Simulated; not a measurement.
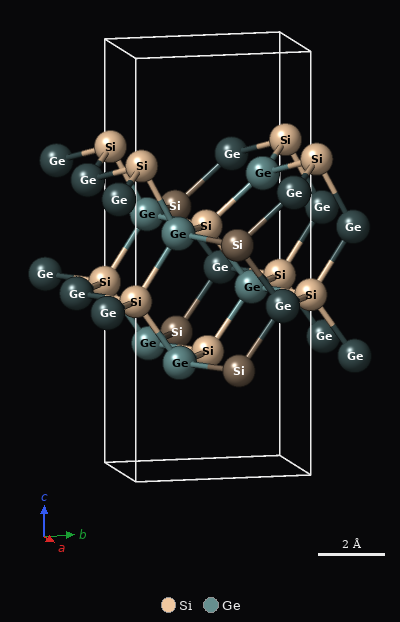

*The structure (ball-and-stick view of the cell of the calculation, with the vacuum cut short, seen slightly off an axis; neighbours outside the cell are drawn fainter).*

**GeSi: single-point calculation**

System: GeSi (slab, 8 atoms in the cell).
Method: DFT PBE+D3(BJ), scalar-relativistic, plane waves, PAW, no spin polarisation.

The structure derives from a Materials Project entry. It belongs to a series of runs on one base structure; here: the slab alone at its places under the adsorbate. Figures and captions count atoms from 1; the log counts them from 0 in places.

### Input
```yaml
crystal:
  lattice:
    - [3.91943937, 0.0, 0.0]
    - [0.0, 5.54292432, 0.0]
    - [0.0, 0.0, 24.8391592823]
  atoms:
    - { symbol: Si, position: [0.5, 0.5, 0.342201598] }
    - { symbol: Ge, position: [0.0, 0.25, 0.342201598] }
    - { symbol: Si, position: [0.0, 0.0, 0.4210979817] }
    - { symbol: Ge, position: [0.5, 0.75, 0.4210979817] }
    - { symbol: Si, position: [0.5005249305, 0.4917567441, 0.4995066807] }
    - { symbol: Ge, position: [0.0004793304, 0.2415155609, 0.5039496453] }
    - { symbol: Si, position: [0.0012868482, 0.0330978875, 0.5904413845] }
    - { symbol: Ge, position: [0.5011740778, 0.8139096632, 0.5626378924] }
basis:
  ecutwfc: 600.0
  fft_grid_basis: typed
kpoints:
  mp_grid: { grid: [7, 5, 1] }
hamiltonian:
  xc: pbe
  dispersion: d3bj
  pseudopotentials: { kind: paw }
scf:
  occupations: { method: gaussian, width: 0.1 }
output:
  forces: true
  eigenvalues: true
  write_density: true
  volumetric_format: npy
efield:
  axis: 3
  dipole_correction: true
  ramp_width: 0.04
```

Launch command:
```bash
dft run input.yaml --threads 2 --pin off --max-ram 4423MiB --backend cpu --events-out ev --progress --plain --runs-dir out
```

### Log
```
Engine: dft, x86_64-unknown-linux-gnu
Pseudopotentials: kind: paw
Pseudopotential: Si, paw, valence charge 4, recommended cutoff 420 eV (normal), Si.paw
Pseudopotential: Ge, paw, valence charge 14, recommended cutoff 420 eV (normal), Ge.paw
Functional definition: PBE
  parameter kappa = 0.804
  parameter beta = 0.06672455060314922
  exchange = pbe_x(kappa = kappa, mu = beta*pi^2/3)
  correlation = pbe_c(beta = beta)
Crystal: 8 atoms, lattice volume = 539.635 Å³
Basis set: ecut = 600 eV, 17963 PW (Γ), exchange–correlation on 64×90×400 points (8 copies of the dense FFT grid, shifted against one another)
Bands: 44, of which v1, the nominal top of the filled ones, is band 36 counted from 1 (35 counted from 0)
Symmetry: 1 space group operations
Space group: P1 (ITA 1), of the structure as read, at distance tolerance 8.1e-5 Å
k-points: 18 of 35 (time reversal used)
Non-local potential: Si, projectors of the file, l = 0: 2, l = 1: 2, l = 2: 2
Non-local potential: Ge, projectors of the file, l = 0: 2, l = 1: 2, l = 2: 3, l = 3: 1
PAW form: soft (Blöchl's): semilocal exchange-correlation on the pseudo side does not see the compensation charge
PAW one-centre angular grid: Si, 110 points (default); XC on 64 Gauss nodes
PAW one-centre angular grid: Ge, 590 points (default); XC on 64 Gauss nodes
Initial density: superposition of atomic densities (neutral atoms: chi_scale 0, normalization atom), corrected by the library's trained network
Initial wavefunctions: pseudopotential atomic-orbital guess
Functional: x = pbe(κ = 0.804, μ = 0.2195149727645171), c = pbe(β = 0.06672455060314922)
SCF iter   1: F=—  HF=-19721.098205 eV  |F-HF|=—  |Δ(HF+E_count)|=         —  Δρ=2.87e-3  dr2=3.37e-1  ethr=1.77e-3  p=0.024 e·Å  D=8.21e-3 V/Å  ΔV_dip=-0.20 eV  dr2_dipole=1.07e-1  V_vac-E_F(+/−)=4.64/4.85 eV  ⟨swp⟩=9.9  Hψ=3803  notcnv=0
efield: sawtooth ramp at fractional position 0.9463 (placed from the atoms, in the widest stretch of the axis that holds none; the zero of the levels goes with the place), width 0.0400; the density the first Hamiltonian is built on has a dipole p = 0.024 e·Å; the dipole correction subtracts the counter field D = 8.21e-3 V/Å, which shifts the + side's vacuum level by -0.20 eV against the − side's; the planar-averaged density in the ramp window peaks in size at 1.0e-6 e/Å³
preconditioner: auto → LDOS  [metal: Δε(μ)=0.064 eV  Ē_g=7.286 eV  σ=0.100 eV  W_gap=0.33  n_scr=58 (ndim 8)  ℏωp=9.0 eV  f_vac=0.614  D(μ)=7.13/eV (n_scr^D=30)  β→1.0]
SCF iter   2: F=—  HF=-19721.077691 eV  |F-HF|=—  |Δ(HF+E_count)|=   2.05e-2  Δρ=1.28e-3  dr2=3.86e-2  ethr=4.69e-4  p=0.013 e·Å  D=4.49e-3 V/Å  ΔV_dip=-0.11 eV  dr2_dipole=1.02e-2  V_vac-E_F(+/−)=4.73/4.85 eV  ⟨swp⟩=1.9  Hψ=1013  notcnv=0  defer=35
SCF iter   3: F=—  HF=-19721.076635 eV  |F-HF|=—  |Δ(HF+E_count)|=   1.06e-3  Δρ=9.31e-4  dr2=9.74e-3  ethr=5.36e-5  p=0.006 e·Å  D=2.13e-3 V/Å  ΔV_dip=-0.05 eV  dr2_dipole=1.40e-3  V_vac-E_F(+/−)=4.78/4.84 eV  ⟨swp⟩=2.0  Hψ=1167  notcnv=0  defer=35
SCF iter   4: F=—  HF=-19721.074288 eV  |F-HF|=—  |Δ(HF+E_count)|=   2.35e-3  Δρ=3.16e-4  dr2=2.09e-3  ethr=1.35e-5  p=0.004 e·Å  D=1.45e-3 V/Å  ΔV_dip=-0.04 eV  dr2_dipole=2.77e-4  V_vac-E_F(+/−)=4.79/4.83 eV  ⟨swp⟩=2.0  Hψ=1167  notcnv=0  defer=35
SCF iter   5: F=—  HF=-19721.073989 eV  |F-HF|=—  |Δ(HF+E_count)|=   3.00e-4  Δρ=1.39e-4  dr2=3.17e-4  ethr=2.91e-6  p=0.003 e·Å  D=9.37e-4 V/Å  ΔV_dip=-0.02 eV  dr2_dipole=1.86e-7  V_vac-E_F(+/−)=4.80/4.82 eV  ⟨swp⟩=2.0  Hψ=1073  notcnv=0  defer=35
SCF iter   6: F=—  HF=-19721.073974 eV  |F-HF|=—  |Δ(HF+E_count)|=   1.46e-5  Δρ=6.41e-5  dr2=6.95e-5  ethr=4.40e-7  p=0.002 e·Å  D=7.50e-4 V/Å  ΔV_dip=-0.02 eV  dr2_dipole=1.65e-6  V_vac-E_F(+/−)=4.80/4.82 eV  ⟨swp⟩=2.0  Hψ=1139  notcnv=0  defer=35
SCF iter   7: F=—  HF=-19721.073924 eV  |F-HF|=—  |Δ(HF+E_count)|=   4.95e-5  Δρ=1.87e-5  dr2=4.78e-6  ethr=9.65e-8  p=0.002 e·Å  D=7.01e-4 V/Å  ΔV_dip=-0.02 eV  dr2_dipole=9.63e-8  V_vac-E_F(+/−)=4.80/4.82 eV  ⟨swp⟩=2.0  Hψ=1169  notcnv=0  defer=28
SCF iter   8: F=—  HF=-19721.073925 eV  |F-HF|=—  |Δ(HF+E_count)|=   3.39e-7  Δρ=8.46e-6  dr2=1.32e-6  ethr=6.64e-9  p=0.002 e·Å  D=6.94e-4 V/Å  ΔV_dip=-0.02 eV  dr2_dipole=6.04e-8  V_vac-E_F(+/−)=4.80/4.82 eV  ⟨swp⟩=2.0  Hψ=1289  notcnv=0  defer=27
SCF iter   9: F=—  HF=-19721.073925 eV  |F-HF|=—  |Δ(HF+E_count)|=   4.00e-7  Δρ=3.49e-6  dr2=2.68e-7  ethr=1.83e-9  p=0.002 e·Å  D=6.93e-4 V/Å  ΔV_dip=-0.02 eV  dr2_dipole=4.12e-8  V_vac-E_F(+/−)=4.80/4.82 eV  ⟨swp⟩=2.0  Hψ=1285  notcnv=0  defer=27
SCF iter  10: F=-19721.073925 eV  HF=-19721.073925 eV  |F-HF|=6.00e-8  |Δ(HF+E_count)|=   5.44e-8  Δρ=1.86e-6  dr2=7.87e-8  ethr=1.39e-10  p=0.002 e·Å  D=6.91e-4 V/Å  ΔV_dip=-0.02 eV  dr2_dipole=5.50e-9  V_vac-E_F(+/−)=4.80/4.82 eV  ⟨swp⟩=14.0  Hψ=3461  notcnv=0
SCF 1 converged in 10 iterations: F = -19721.073925 eV  dr2 = 7.87e-8
  greatest PAW one-centre occupation: 0.998 electrons in one spin orbital (limit 2), on the Ge atom at site 7 (counted from 0), in its partial waves of l = 2
```

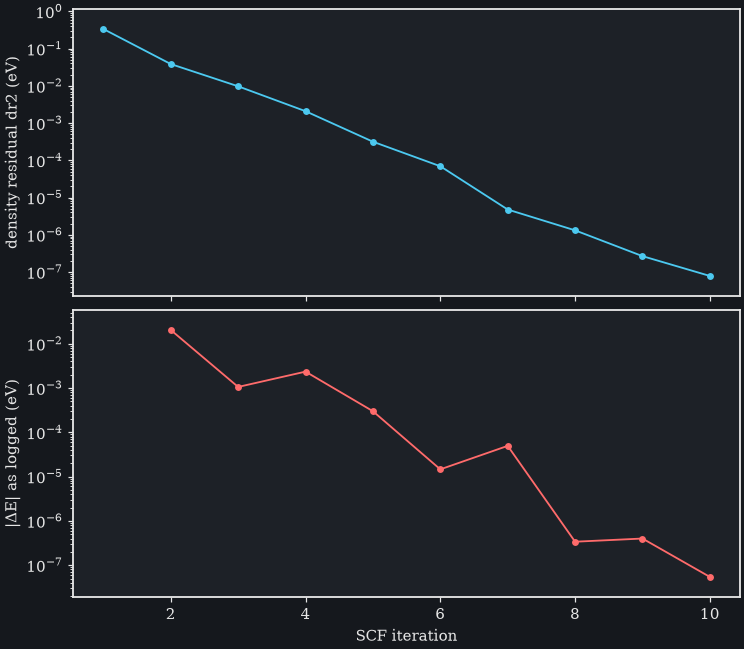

*Convergence of the self-consistent field: density residual dr2 and size of the energy change against the SCF iteration.*

The residual falls at every step.

```
SCF converged after 10 iterations
Free energy (F): -19721.073925 eV
Harris-Foulkes:  -19721.073925 eV  (|F-HF|=6.00e-8)
Internal energy: -19721.036058 eV  (E = F + TS)
E sigma→0 (E₀):  -19721.054992 eV
Entropy (-TS):   -0.037867 eV (-4.733 meV/atom)
Fermi energy:    -0.977399 eV
Dipole field:    D = 0.000630 V/Å  (p = 0.001878 e·Å, saw-weighted, corrected)
Work function:   Φ+ = 4.8001 eV   Φ− = 4.8158 eV
Levels:          The Fermi level and band energies are counted from a zero that moves with the ramp; work functions are not
--- Per-component energies (eV) ---
  E_band       = -1198.036098
  E_kinetic    = 598.388554
  E_local      = -54386.838862  (includes V_loc(G=0)·N_el)
  E_nonlocal   = 1776.967304
  E_hartree    = 26254.646281
  E_xc         = -518.534937
  E_vxc        = -438.920933  (∫ρ·V_xc dr)
  E_paw        = -10127.249758  (= ΣΔE_a)
  E_vpaw       = -1256.898210  (= ΣTr[D̂ρ^β])
  E_aug_tail   = 0.000295  (compensation charges beyond the density's cutoff)
  E_efield     = 0.000001  (sawtooth field / dipole correction)
  E_vefield    = 0.008507  (∫n·V_field dr)
  E_ewald      = 16683.556562
  E_disp       = -1.971498  (pairwise vdW)
  E_smearing   = -0.037867  (= −TS)
  E_closure    = 0.000000  (closes the sum)
  Σ components = -19721.073925   (vs F -19721.073925, Δ=0.00e0)
--- Forces (eV/Å), atoms counted from 1 ---
  atom   1  Si     0.00028699    -0.33951439    -0.17043129
  atom   2  Ge     0.00027537     0.25002450     0.20915198
  atom   3  Si     0.00096717     0.12044103    -0.09201754
  atom   4  Ge     0.00135431    -0.02741691     0.05936439
  atom   5  Si    -0.00135865     0.01449475     0.00917277
  atom   6  Ge     0.00086806    -0.00061177    -0.00835480
  atom   7  Si    -0.00555723    -0.00735145    -0.01560831
  atom   8  Ge     0.00316423    -0.01009740     0.00875761
  max |Σ_I F_I| component: 3.48e-5 eV/Å
--- Band table (eV; the first three rows and the last of 18) ---
  k-point 0: bands = ["-25.4893", "-25.4457", "-25.4127", "-25.3576", "-25.3553", "-25.3536", "-25.3382", "-25.3301", "-25.3274", "-25.3210", "-25.3188", "-25.3140", "-25.2985", "-25.2869", "-25.2819", "-25.0688", "-25.0671", "-25.0380", "-25.0013", "-25.0008", "-12.8919", "-11.7303", "-10.2125", "-9.5494", "-8.5021", "-7.1981", "-4.9851", "-4.4375", "-4.3094", "-3.5288", "-3.1237", "-2.6111", "-2.0660", "-1.5035", "-1.2038", "-0.9862", "-0.4879", "0.1858", "0.8406", "1.0548", "1.5770", "1.7160", "1.9202", "2.2009"]
  k-point 1: bands = ["-25.4894", "-25.4457", "-25.4127", "-25.3575", "-25.3550", "-25.3534", "-25.3382", "-25.3301", "-25.3278", "-25.3209", "-25.3187", "-25.3141", "-25.2985", "-25.2868", "-25.2819", "-25.0688", "-25.0670", "-25.0380", "-25.0013", "-25.0009", "-12.7294", "-11.6102", "-10.4371", "-10.3082", "-7.5984", "-7.3179", "-5.5327", "-4.0747", "-3.8339", "-3.3763", "-3.3004", "-2.5174", "-1.9610", "-1.6009", "-1.4018", "-1.1186", "-0.4121", "-0.0049", "0.6681", "1.1140", "1.4114", "1.6502", "1.9848", "2.6655"]
  k-point 2: bands = ["-25.4895", "-25.4457", "-25.4127", "-25.3574", "-25.3546", "-25.3532", "-25.3383", "-25.3301", "-25.3285", "-25.3209", "-25.3185", "-25.3142", "-25.2985", "-25.2868", "-25.2818", "-25.0688", "-25.0670", "-25.0380", "-25.0013", "-25.0009", "-12.2530", "-11.5100", "-11.1826", "-10.7250", "-7.3122", "-6.8314", "-5.7604", "-4.6031", "-3.1550", "-2.9393", "-2.7281", "-2.3684", "-2.0777", "-1.8458", "-1.7632", "-1.0752", "-0.9935", "-0.2866", "0.8008", "1.1281", "1.3117", "1.8433", "2.3990", "2.7627"]
  k-point 17: bands = ["-25.4876", "-25.4455", "-25.4146", "-25.3591", "-25.3562", "-25.3495", "-25.3340", "-25.3295", "-25.3272", "-25.3230", "-25.3174", "-25.3082", "-25.3018", "-25.2893", "-25.2762", "-25.0682", "-25.0653", "-25.0408", "-25.0037", "-24.9938", "-11.2930", "-10.4312", "-10.1088", "-9.3420", "-8.2510", "-7.8359", "-7.3376", "-6.7593", "-4.5715", "-4.2946", "-3.7363", "-3.5390", "-3.2998", "-2.8330", "-1.8062", "-1.2288", "-0.9962", "-0.4848", "0.7055", "1.1871", "1.6746", "1.8255", "2.4632", "3.0484"]
```

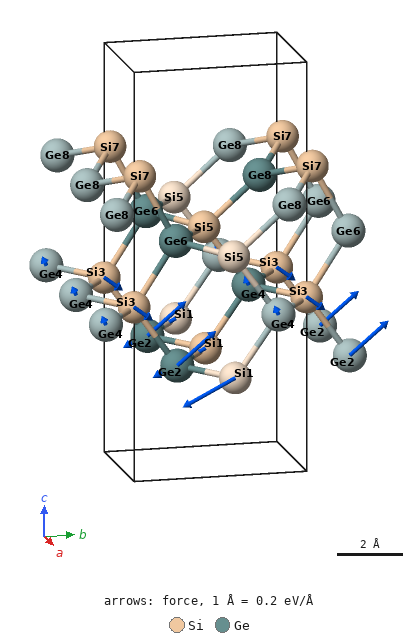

*Forces on the atoms as blue arrows (ball-and-stick view of the cell of the calculation, with the vacuum cut short, seen slightly off an axis; neighbours outside the cell are drawn fainter; atoms are numbered from 1 in the order of the input); the smallest are left out.*

The largest act on Si1 (0.38 eV/Å); Ge2 (0.33 eV/Å); Si3 (0.15 eV/Å). The geometry is not a stationary point of this energy.

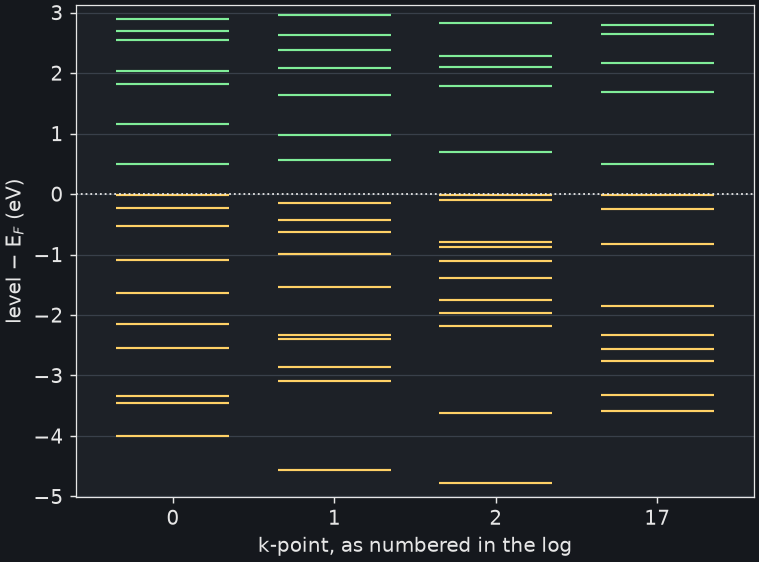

*Kohn–Sham levels near the Fermi level (dotted) at the few k-points that the log prints; levels within 0.02 eV of each other stand side by side.*

The system is metallic on the full mesh.

### Summary

| quantity | value |
| --- | --- |
| outcome | converged |
| electrons treated | 72 |
| free energy | −19721.0739 eV |
| work function, top face | 4.80 eV |
| work function, bottom face | 4.82 eV |
| Fermi energy | −0.977 eV |
| gap on the k-point mesh | none (metallic) |
| work function (upper face) | 4.80 eV |
| largest force (length of the vector) | 0.380 eV/Å |
| hardware | 2 threads of Intel Xeon (Granite Rapids), 32 GiB of memory available, shared host |
| wall time | 16 s (CPU time 31 s) |
| peak memory | 1.2 GiB |
